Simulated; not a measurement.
# CH3ClFOV: single points with varied inputs

How do the results and run time of CH3ClFOV respond when the settings are drawn wide?

Program: an electronic-structure code, Gaussian basis. Level of theory: the settings change from run to run. These are calculated values, not measurements.

## 1. The geometry

The geometry comes from an earlier relaxation with PBE0-D4 in a triple-zeta def2 set; it is a stationary point, not always the lowest conformer.

SMILES `[CH3][V](=[O])([F])[Cl]`, 8 atoms, charge 0, spin multiplicity 1.

Atoms are counted from 1 here; the program's logs count them from 0.

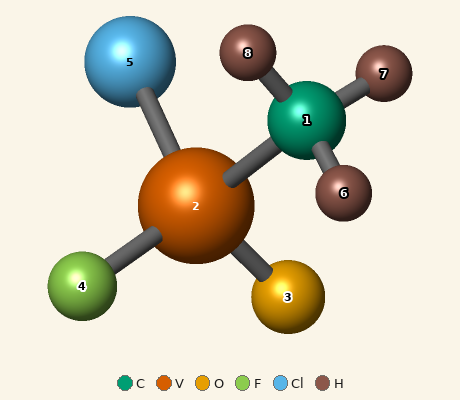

The geometry (carbon teal, vanadium orange, oxygen amber, fluorine green, chlorine blue, hydrogen brown); atoms are numbered from 1 in the order of the file.

Coordinates:

```
C    -0.8624   -0.1966    0.5479
V     0.7898    0.0700   -0.5261
O     1.8001   -0.8809    0.1574
F     0.4310   -0.4312   -2.1346
Cl    1.3584    2.1203   -0.2720
H    -1.1458   -1.2476    0.4537
H    -0.6523    0.0476    1.5902
H    -1.6267    0.4614    0.1278
```

## 2. B97/pcseg-2

The input, in.yaml:

```yaml
crystal:
  periodic: [false, false, false]
  atoms:
    - {symbol: C, position_ang: [-0.862356, -0.196630, 0.547874]}
    - {symbol: V, position_ang: [0.789834, 0.069975, -0.526127]}
    - {symbol: O, position_ang: [1.800093, -0.880940, 0.157368]}
    - {symbol: F, position_ang: [0.431038, -0.431246, -2.134623]}
    - {symbol: Cl, position_ang: [1.358404, 2.120292, -0.271951]}
    - {symbol: H, position_ang: [-1.145839, -1.247566, 0.453659]}
    - {symbol: H, position_ang: [-0.652258, 0.047607, 1.590167]}
    - {symbol: H, position_ang: [-1.626716, 0.461409, 0.127832]}
basis:
  gaussian: {orbitals: pcseg-2}
hamiltonian: {xc: {name: B97}}
output: {forces: true}
```

The run is started by

```console
> dft run in.yaml --threads 4 --pin off --events-out ev --progress --plain --max-ram 10444MiB
```

Standard output, shortened:

```text
Functional definition: B97
  name "B97"
  cite "Becke, J. Chem. Phys. 107, 8554 (1997) doi:10.1063/1.475007"
[...]
      + integral(e_c_pw_opposite_spin*poly(b97_u_opposite, cos0, cos1, cos2))
1435 factors; their error is unknown
[...]
mean field -44061.58289467 eV, -1619.2333053654 hartree, gradient 4.8e-5 eV, S^2 0.000000; 0 other end points of the search recorded, 0 dependent functions left out
[...]
reference -44061.58292067 eV, -1619.2333063211 hartree; 33, 33 occupied and 189, 189 virtual orbitals, 1435 factors
Total energy: -44061.58292067 eV, -1619.2333063211 hartree
Atom 0 at    -0.862356    -0.196630     0.547874 Å, force    -0.231640    -0.045245     0.145162 eV/Å
Atom 1 at     0.789834     0.069975    -0.526127 Å, force    -0.245124     0.304702    -0.060846 eV/Å
Atom 2 at     1.800093    -0.880940     0.157368 Å, force     0.513765    -0.469214     0.320709 eV/Å
Atom 3 at     0.431038    -0.431246    -2.134623 Å, force    -0.089398    -0.130660    -0.457788 eV/Å
Atom 4 at     1.358404     2.120292    -0.271951 Å, force     0.111623     0.350509     0.020150 eV/Å
Atom 5 at    -1.145839    -1.247566     0.453659 Å, force    -0.019283    -0.009929     0.009258 eV/Å
Atom 6 at    -0.652258     0.047607     1.590167 Å, force    -0.017413    -0.002712     0.019041 eV/Å
Atom 7 at    -1.626716     0.461409     0.127832 Å, force    -0.022530     0.002549     0.004315 eV/Å
Dipole moment:    -0.386465     0.020902     0.183880 e Å
```

It took 14 s on 4 threads of Arm Neoverse N1, shared host; peak memory 0.72 GiB.

Largest force 0.766 eV/Å, dipole 2.06 D.

## 3. PBE/def2-TZVPD

This run has atoms shaken by 0.08 Å, finite nuclei, the search for lower states set to full.

The input, in.yaml:

```yaml
crystal:
  periodic: [false, false, false]
  atoms:
    - {symbol: C, position_ang: [-0.984759, -0.274956, 0.728674]}
    - {symbol: V, position_ang: [0.753140, 0.005141, -0.524995]}
    - {symbol: O, position_ang: [1.939982, -0.815481, 0.237596]}
    - {symbol: F, position_ang: [0.460700, -0.451526, -2.155793]}
    - {symbol: Cl, position_ang: [1.284313, 2.222619, -0.279676]}
    - {symbol: H, position_ang: [-1.256615, -1.305882, 0.525963]}
    - {symbol: H, position_ang: [-0.683495, 0.177773, 1.537666]}
    - {symbol: H, position_ang: [-1.604858, 0.307874, 0.174629]}
basis:
  gaussian: {orbitals: def2-TZVPD, nuclear_model: gaussian}
hamiltonian: {xc: {name: PBE}}
scf: {lower_state_search: full}
```

Launched as before.

Standard output:

```text
Functional definition: PBE
  name "PBE"
  cite "Perdew, Burke & Ernzerhof, Phys. Rev. Lett. 77, 3865 (1996) doi:10.1103/PhysRevLett.77.3865"
  parent pbe
  parameter kappa = 0.804
  parameter beta = 0.06672455060314922
  exchange = pbe_x(kappa = kappa, mu = beta*pi^2/3)
  correlation = pbe_c(beta = beta)
1441 factors; their error is unknown
mean field evaluation 1: about -44029.6331 eV, gradient 1.0e2 eV
mean field evaluation 2: about -43532.9225 eV, gradient 5.1e2 eV
mean field evaluation 4: about -44035.2194 eV, gradient 9.4e1 eV
mean field evaluation 8: about -44050.0044 eV, gradient 1.5e0 eV
mean field evaluation 16: about -44049.9888 eV, gradient 1.4e-2 eV
mean field evaluation 32: about -43997.1962 eV, gradient 1.3e2 eV
mean field evaluation 64: about -44017.8886 eV, gradient 1.3e2 eV
mean field -44049.98876405 eV, -1618.8072289241 hartree, gradient 4.7e-5 eV, S^2 0.000000; 3 other end points of the search recorded, 0 dependent functions left out
reference -44049.98883548 eV, -1618.8072315490 hartree; 33, 33 occupied and 205, 205 virtual orbitals, 1441 factors
Total energy: -44049.98883548 eV, -1618.8072315490 hartree
```

Run time: 11 s. Hardware: 4 threads of Arm Neoverse N1, shared host; peak memory 0.43 GiB.

## 4. B97/def2-mTZVPP

Set apart from the defaults: atoms shaken by 0.03 Å, the search for lower states set to off.

The input, in.yaml:

```yaml
crystal:
  periodic: [false, false, false]
  atoms:
    - {symbol: C, position_ang: [-0.872482, -0.173579, 0.569856]}
    - {symbol: V, position_ang: [0.840351, 0.050352, -0.562846]}
    - {symbol: O, position_ang: [1.824006, -0.896724, 0.204593]}
    - {symbol: F, position_ang: [0.443397, -0.430936, -2.148931]}
    - {symbol: Cl, position_ang: [1.358295, 2.128561, -0.285989]}
    - {symbol: H, position_ang: [-1.150948, -1.247875, 0.483968]}
    - {symbol: H, position_ang: [-0.737197, 0.040341, 1.620527]}
    - {symbol: H, position_ang: [-1.704058, 0.448440, 0.125885]}
basis:
  gaussian: {orbitals: def2-mTZVPP}
hamiltonian: {xc: {name: B97}}
scf: {lower_state_search: off}
output: {forces: true}
```

Launched as before.

Standard output, shortened:

```text
Functional definition: B97
  name "B97"
  cite "Becke, J. Chem. Phys. 107, 8554 (1997) doi:10.1063/1.475007"
[...]
      + integral(e_c_pw_opposite_spin*poly(b97_u_opposite, cos0, cos1, cos2))
[...]
1338 factors; integrals over basis functions are off by at most 1.1e-3 eV
[...]
mean field -44060.32038196 eV, -1619.1869088792 hartree, gradient 5.3e-6 eV, S^2 0.000000; 0 other end points of the search recorded, 0 dependent functions left out
[...]
reference -44060.32040444 eV, -1619.1869097054 hartree; 33, 33 occupied and 109, 109 virtual orbitals, 1338 factors
Total energy: -44060.32040444 eV, -1619.1869097054 hartree
Atom 0 at    -0.872482    -0.173579     0.569856 Å, force    -0.845492    -0.290092    -1.056771 eV/Å
Atom 1 at     0.840351     0.050352    -0.562846 Å, force    -0.590044     0.541236     1.846677 eV/Å
Atom 2 at     1.824006    -0.896724     0.204593 Å, force     0.124519    -0.119686    -0.194870 eV/Å
Atom 3 at     0.443397    -0.430936    -2.148931 Å, force    -0.161198    -0.500514    -1.138692 eV/Å
Atom 4 at     1.358295     2.128561    -0.285989 Å, force     0.108420     0.102845    -0.037562 eV/Å
Atom 5 at    -1.150948    -1.247875     0.483968 Å, force     0.209002     0.433091    -0.090279 eV/Å
Atom 6 at    -0.737197     0.040341     1.620527 Å, force     0.258524     0.272927     0.312291 eV/Å
Atom 7 at    -1.704058     0.448440     0.125885 Å, force     0.896268    -0.439807     0.359206 eV/Å
Dipole moment:    -0.343707     0.006245     0.108287 e Å
Checks for a lower state left out: stability, starts, cluster_reference, orbital_swaps, neighbouring_geometries, increment
```

Wall time 6 s (4 threads of Arm Neoverse N1, shared host); peak memory 0.34 GiB.

Largest force 2.013 eV/Å, dipole 1.73 D.

## 5. B3LYP5/def2-SVPD

Options: charge +1, multiplicity 2, restricted open-shell orbitals, a point charge of 2.00 e beside it, high accuracy.

The input, in.yaml:

```yaml
crystal:
  periodic: [false, false, false]
  atoms:
    - {symbol: C, position_ang: [-0.862356, -0.196630, 0.547874]}
    - {symbol: V, position_ang: [0.789834, 0.069975, -0.526127]}
    - {symbol: O, position_ang: [1.800093, -0.880940, 0.157368]}
    - {symbol: F, position_ang: [0.431038, -0.431246, -2.134623]}
    - {symbol: Cl, position_ang: [1.358404, 2.120292, -0.271951]}
    - {symbol: H, position_ang: [-1.145839, -1.247566, 0.453659]}
    - {symbol: H, position_ang: [-0.652258, 0.047607, 1.590167]}
    - {symbol: H, position_ang: [-1.626716, 0.461409, 0.127832]}
basis:
  gaussian: {orbitals: def2-SVPD, point_charges: [{charge: 2.00, position_ang: [6.009, 0.457, 0.386]}]}
total_charge: 1
magnetization: {spin_polarized: false, initial_magnetization: 1}
hamiltonian: {xc: {name: B3LYP5}}
accuracy: high
output: {forces: true}
```

The command is unchanged.

Standard output, shortened:

```text
Functional definition: B3LYP5
  name "B3LYP5"
  cite "Stephens, Devlin, Chabalowski & Frisch, J. Phys. Chem. 98, 11623 (1994) doi:10.1021/j100096a001"
  cite "Becke, Phys. Rev. A 38, 3098 (1988) doi:10.1103/PhysRevA.38.3098"
  cite "Lee, Yang & Parr, Phys. Rev. B 37, 785 (1988) doi:10.1103/PhysRevB.37.785"
  cite "Vosko, Wilk & Nusair, Can. J. Phys. 58, 1200 (1980) doi:10.1139/p80-159"
[...]
3145 factors; integrals over basis functions are off by at most 4.1e-9 eV
[...]
mean field -44031.30886902 eV, -1618.1207554432 hartree, gradient 4.1e-8 eV, S^2 0.750000; 5 other end points of the search recorded, 0 dependent functions left out
[...]
reference -44031.30891360 eV, -1618.1207570816 hartree; 33, 32 occupied and 118, 119 virtual orbitals, 3145 factors
Total energy: -44031.30891360 eV, -1618.1207570816 hartree
Atom 0 at    -0.862356    -0.196630     0.547874 Å, force    -4.112587    -0.661586     2.496081 eV/Å
Atom 1 at     0.789834     0.069975    -0.526127 Å, force     0.802790     0.375657    -2.228753 eV/Å
Atom 2 at     1.800093    -0.880940     0.157368 Å, force     0.411646     0.131581    -0.130210 eV/Å
Atom 3 at     0.431038    -0.431246    -2.134623 Å, force     0.441929     0.345027     1.131877 eV/Å
Atom 4 at     1.358404     2.120292    -0.271951 Å, force     0.049361    -0.430443    -0.126792 eV/Å
Atom 5 at    -1.145839    -1.247566     0.453659 Å, force     0.600966    -0.854859    -0.651856 eV/Å
Atom 6 at    -0.652258     0.047607     1.590167 Å, force     1.076615     0.363751     0.430674 eV/Å
Atom 7 at    -1.626716     0.461409     0.127832 Å, force     0.197230     0.753072    -0.988470 eV/Å
Dipole moment:    -1.495836    -0.138054     0.599066 e Å
```

Wall time 49 s (4 threads of Arm Neoverse N1, shared host); peak memory 1.1 GiB.

Largest force 4.856 eV/Å.

## 6. wB97X/def2-mTZVP

Set apart from the defaults: charge -1, multiplicity 2, atoms shaken by 0.15 Å, high accuracy.

The input, in.yaml:

```yaml
crystal:
  periodic: [false, false, false]
  atoms:
    - {symbol: C, position_ang: [-0.487699, -0.214396, 0.407319]}
    - {symbol: V, position_ang: [0.683084, 0.047531, -0.362304]}
    - {symbol: O, position_ang: [2.066035, -0.887698, 0.261280]}
    - {symbol: F, position_ang: [0.414243, -0.240229, -2.167829]}
    - {symbol: Cl, position_ang: [1.544085, 1.987489, -0.199437]}
    - {symbol: H, position_ang: [-1.033567, -1.417205, 0.525573]}
    - {symbol: H, position_ang: [-0.757300, 0.093361, 1.632634]}
    - {symbol: H, position_ang: [-1.455411, 0.402190, 0.193176]}
basis:
  gaussian: {orbitals: def2-mTZVP}
total_charge: -1
magnetization: {spin_polarized: true, initial_magnetization: 1}
hamiltonian: {xc: {name: wB97X}}
accuracy: high
```

Same command.

Standard output, shortened:

```text
Functional definition: wB97X
  name "wB97X"
  cite "Chai & Head-Gordon, J. Chem. Phys. 128, 084106 (2008) doi:10.1063/1.2834918"
  cite "Becke, J. Chem. Phys. 107, 8554 (1997) doi:10.1063/1.475007"
[...]
  # The coefficients of nought are those of the uniform gas.
[...]
      + exact_x_lr(omega)
[...]
      + integral(e_c_pw_opposite_spin*poly(b97_u_opposite, 1, cos1, cos2, cos3, cos4))
2499 factors; integrals over basis functions are off by at most 8.6e-9 eV
435 factors; integrals over basis functions are off by at most 2.3e-9 eV
[...]
mean field -44058.58402001 eV, -1619.1230987547 hartree, gradient 9.4e-8 eV, S^2 0.774255; 4 other end points of the search recorded, 0 dependent functions left out
reference -44058.58401556 eV, -1619.1230985911 hartree; 34, 33 occupied and 92, 93 virtual orbitals, 2499 factors
Total energy: -44058.58401556 eV, -1619.1230985911 hartree
```

It took 2.5 min on 4 threads of Arm Neoverse N1, shared host; peak memory 1.6 GiB.

⟨S²⟩ 0.774.

## 7. r2SCAN0/pcseg-2

Options: unrestricted orbitals, atoms shaken by 0.15 Å.

The input, in.yaml:

```yaml
crystal:
  periodic: [false, false, false]
  atoms:
    - {symbol: C, position_ang: [-0.696677, 0.100009, 0.528258]}
    - {symbol: V, position_ang: [0.687070, 0.294139, -0.526034]}
    - {symbol: O, position_ang: [2.005428, -0.929220, 0.024946]}
    - {symbol: F, position_ang: [0.523711, -0.253516, -2.086366]}
    - {symbol: Cl, position_ang: [1.319313, 1.987506, -0.107906]}
    - {symbol: H, position_ang: [-1.148834, -1.256086, 0.146119]}
    - {symbol: H, position_ang: [-0.848960, 0.127085, 1.607845]}
    - {symbol: H, position_ang: [-1.752649, 0.505823, 0.033922]}
basis:
  gaussian: {orbitals: pcseg-2}
magnetization: {spin_polarized: true, initial_magnetization: 0}
hamiltonian: {xc: {name: r2SCAN0}}
```

Same command.

Standard output, shortened:

```text
Functional definition: r2SCAN0
  name "r2SCAN0"
  cite "Bursch, Neugebauer, Ehlert & Grimme, J. Chem. Phys. 156, 134105 (2022) doi:10.1063/5.0086040"
  cite "Furness, Kaplan, Ning, Perdew & Sun, J. Phys. Chem. Lett. 11, 8208 (2020) doi:10.1021/acs.jpclett.0c02405"
  cite "Furness, Kaplan, Ning, Perdew & Sun, J. Phys. Chem. Lett. 11, 9248 (2020) doi:10.1021/acs.jpclett.0c03077"
  parent r2scan
[...]
1441 factors; their error is unknown
[...]
mean field -44055.63841892 eV, -1619.0148499111 hartree, gradient 1.1e-5 eV, S^2 0.718763; 12 other end points of the search recorded, 0 dependent functions left out
reference -44055.63842990 eV, -1619.0148503146 hartree; 33, 33 occupied and 189, 189 virtual orbitals, 1441 factors
Total energy: -44055.63842990 eV, -1619.0148503146 hartree
```

It took 3.3 min on 4 threads of Arm Neoverse N1, shared host; peak memory 1.3 GiB.

⟨S²⟩ 0.719. The spin excess of 0.72 shows a contaminated determinant.

## 8. RPBE/def2-TZVP

This run has coordinates scaled by 1.05, density fitting with def2-universal-jkfit.

The input, in.yaml:

```yaml
crystal:
  periodic: [false, false, false]
  atoms:
    - {symbol: C, position_ang: [-0.905474, -0.206462, 0.575267]}
    - {symbol: V, position_ang: [0.829326, 0.073474, -0.552433]}
    - {symbol: O, position_ang: [1.890098, -0.924987, 0.165237]}
    - {symbol: F, position_ang: [0.452590, -0.452808, -2.241354]}
    - {symbol: Cl, position_ang: [1.426324, 2.226306, -0.285548]}
    - {symbol: H, position_ang: [-1.203130, -1.309944, 0.476342]}
    - {symbol: H, position_ang: [-0.684871, 0.049988, 1.669676]}
    - {symbol: H, position_ang: [-1.708052, 0.484479, 0.134223]}
basis:
  gaussian: {orbitals: def2-TZVP, fitting: {mean_field: def2-universal-jkfit}}
hamiltonian: {xc: {name: RPBE}}
```

Same command.

Standard output:

```text
Functional definition: RPBE
  name "RPBE"
  cite "Hammer, Hansen & Nørskov, Phys. Rev. B 59, 7413 (1999) doi:10.1103/PhysRevB.59.7413"
  cite "Perdew, Burke & Ernzerhof, Phys. Rev. Lett. 77, 3865 (1996) doi:10.1103/PhysRevLett.77.3865"
  parameter kappa = 0.804
  parameter beta = 0.06672455060314922
  exchange = rpbe_x(kappa = kappa, mu = beta*pi^2/3)
  correlation = pbe_c(beta = beta)
675 factors; integrals over basis functions are off by at most 1.6e0 eV
mean field evaluation 1: about -44048.0568 eV, gradient 9.3e1 eV
mean field evaluation 2: about -43584.2924 eV, gradient 5.0e2 eV
mean field evaluation 4: about -44053.8246 eV, gradient 8.3e1 eV
mean field evaluation 8: about -44064.9789 eV, gradient 1.3e0 eV
mean field evaluation 16: about -44064.9829 eV, gradient 7.1e-4 eV
mean field -44064.98292205 eV, -1619.3582540673 hartree, gradient 3.4e-5 eV, S^2 0.000000; 0 other end points of the search recorded, 0 dependent functions left out
reference -44064.98296905 eV, -1619.3582557945 hartree; 33, 33 occupied and 160, 160 virtual orbitals, 675 factors
Total energy: -44064.98296905 eV, -1619.3582557945 hartree
```

Run time: 2.6 s. Hardware: 4 threads of Arm Neoverse N1, shared host.

## 9. SVWN5/aug-cc-pVDZ

The input, in.yaml:

```yaml
crystal:
  periodic: [false, false, false]
  atoms:
    - {symbol: C, position_ang: [-0.862356, -0.196630, 0.547874]}
    - {symbol: V, position_ang: [0.789834, 0.069975, -0.526127]}
    - {symbol: O, position_ang: [1.800093, -0.880940, 0.157368]}
    - {symbol: F, position_ang: [0.431038, -0.431246, -2.134623]}
    - {symbol: Cl, position_ang: [1.358404, 2.120292, -0.271951]}
    - {symbol: H, position_ang: [-1.145839, -1.247566, 0.453659]}
    - {symbol: H, position_ang: [-0.652258, 0.047607, 1.590167]}
    - {symbol: H, position_ang: [-1.626716, 0.461409, 0.127832]}
basis:
  gaussian: {orbitals: aug-cc-pVDZ}
hamiltonian: {xc: {name: SVWN5}}
```

Launched as before.

Standard output:

```text
Functional definition: SVWN5
  name "SVWN5"
  cite "Dirac, Proc. Camb. Phil. Soc. 26, 376 (1930) doi:10.1017/S0305004100016108"
  cite "Slater, Phys. Rev. 81, 385 (1951) doi:10.1103/PhysRev.81.385"
  cite "Vosko, Wilk & Nusair, Can. J. Phys. 58, 1200 (1980) doi:10.1139/p80-159"
  exchange = slater_x
  correlation = vwn5_c
1648 factors; their error is unknown
mean field evaluation 1: about -43905.8066 eV, gradient 9.6e1 eV
mean field evaluation 2: about -43751.4040 eV, gradient 2.4e2 eV
mean field evaluation 4: about -43886.3651 eV, gradient 1.8e2 eV
mean field evaluation 8: about -43919.2782 eV, gradient 7.5e1 eV
mean field -43926.90129827 eV, -1614.2838479885 hartree, gradient 8.8e-5 eV, S^2 0.000000; 0 other end points of the search recorded, 0 dependent functions left out
reference -43926.90137815 eV, -1614.2838509238 hartree; 33, 33 occupied and 149, 149 virtual orbitals, 1648 factors
Total energy: -43926.90137815 eV, -1614.2838509238 hartree
```

Wall time 2.8 s (4 threads of Arm Neoverse N1, shared host); peak memory 0.29 GiB.

## 10. PBE/cc-pVTZ-DK

Changes to in.yaml since step 9:

```diff
@@ -12,3 +12,4 @@
 basis:
-  gaussian: {orbitals: aug-cc-pVDZ}
-hamiltonian: {xc: {name: SVWN5}}
+  gaussian: {orbitals: cc-pVTZ-DK}
+hamiltonian: {xc: {name: PBE}}
+output: {forces: true}
```

The command is unchanged.

Standard output, shortened:

```text
Functional definition: PBE
  name "PBE"
  cite "Perdew, Burke & Ernzerhof, Phys. Rev. Lett. 77, 3865 (1996) doi:10.1103/PhysRevLett.77.3865"
  parent pbe
[...]
1428 factors; their error is unknown
[...]
mean field -44238.44270441 eV, -1625.7327834937 hartree, gradient 6.3e-5 eV, S^2 0.000000; 0 other end points of the search recorded, 0 dependent functions left out
[...]
reference -44238.44277250 eV, -1625.7327859958 hartree; 33, 33 occupied and 201, 201 virtual orbitals, 1428 factors
Total energy: -44238.44277250 eV, -1625.7327859958 hartree
Relativity: scalar
Atom 0 at    -0.862356    -0.196630     0.547874 Å, force    -0.088489    -0.004702     0.029288 eV/Å
Atom 1 at     0.789834     0.069975    -0.526127 Å, force    -0.882301     0.968019    -0.391139 eV/Å
Atom 2 at     1.800093    -0.880940     0.157368 Å, force     1.166228    -1.067659     0.732971 eV/Å
Atom 3 at     0.431038    -0.431246    -2.134623 Å, force    -0.089058    -0.183946    -0.571093 eV/Å
Atom 4 at     1.358404     2.120292    -0.271951 Å, force     0.134671     0.353810     0.023926 eV/Å
Atom 5 at    -1.145839    -1.247566     0.453659 Å, force    -0.083450    -0.206266     0.018086 eV/Å
Atom 6 at    -0.652258     0.047607     1.590167 Å, force     0.008945     0.025094     0.219532 eV/Å
Atom 7 at    -1.626716     0.461409     0.127832 Å, force    -0.166546     0.115650    -0.061571 eV/Å
Dipole moment:    -0.342803     0.039369     0.143736 e Å
```

Run time: 5.5 s. Hardware: 4 threads of Arm Neoverse N1, shared host; peak memory 0.36 GiB.

Largest force 1.743 eV/Å, dipole 1.80 D.

## 11. All runs side by side

```csv
level,charge,multiplicity,geometry,functions,energy (eV),time
B97/pcseg-2,0,1,relaxed,222,-44061.583,14 s
PBE/def2-TZVPD,0,1,shaken,238,-44049.989,11 s
B97/def2-mTZVPP,0,1,shaken,142,-44060.320,6 s
B3LYP5/def2-SVPD,1,2,"relaxed, point charge",151,-44031.309,49 s
wB97X/def2-mTZVP,-1,2,shaken,126,-44058.584,2.5 min
r2SCAN0/pcseg-2,0,1,shaken,222,-44055.638,3.3 min
RPBE/def2-TZVP,0,1,scaled,193,-44064.983,2.6 s
SVWN5/aug-cc-pVDZ,0,1,relaxed,182,-43926.901,2.8 s
PBE/cc-pVTZ-DK,0,1,relaxed,234,-44238.443,5.5 s
```

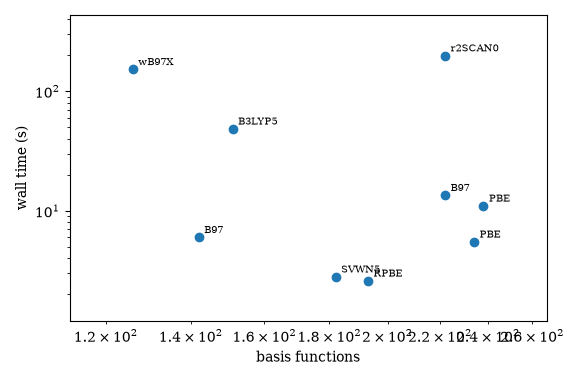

Wall time against the number of basis functions (shared host).

## 12. What came out

```
                                         quantity                     value
                                             runs                         9
                                         quickest     RPBE/def2-TZVP, 2.6 s
                                          slowest  r2SCAN0/pcseg-2, 3.3 min
spread of total energies, same state and geometry                  311.5 eV
                  dipole, same state and geometry            1.80 to 2.06 D
```

**Reading.** r2SCAN0/pcseg-2 took 76 times as long as RPBE/def2-TZVP. The jobs differ in tasks and options as well as level. The totals spread over 312 eV; they can't be compared across methods or bases. Some of these runs are scalar-relativistic and others not, which shifts the totals of all-electron atoms past neon by eV; core potentials, where a basis has them, take the core out of the total altogether. At the PBE0-D4/def2-TZVP geometry and in the same state, runs without warnings or point charges leave forces up to 1.74 eV/Å (PBE/cc-pVTZ-DK), against 2.0 eV/Å where the atoms were moved.
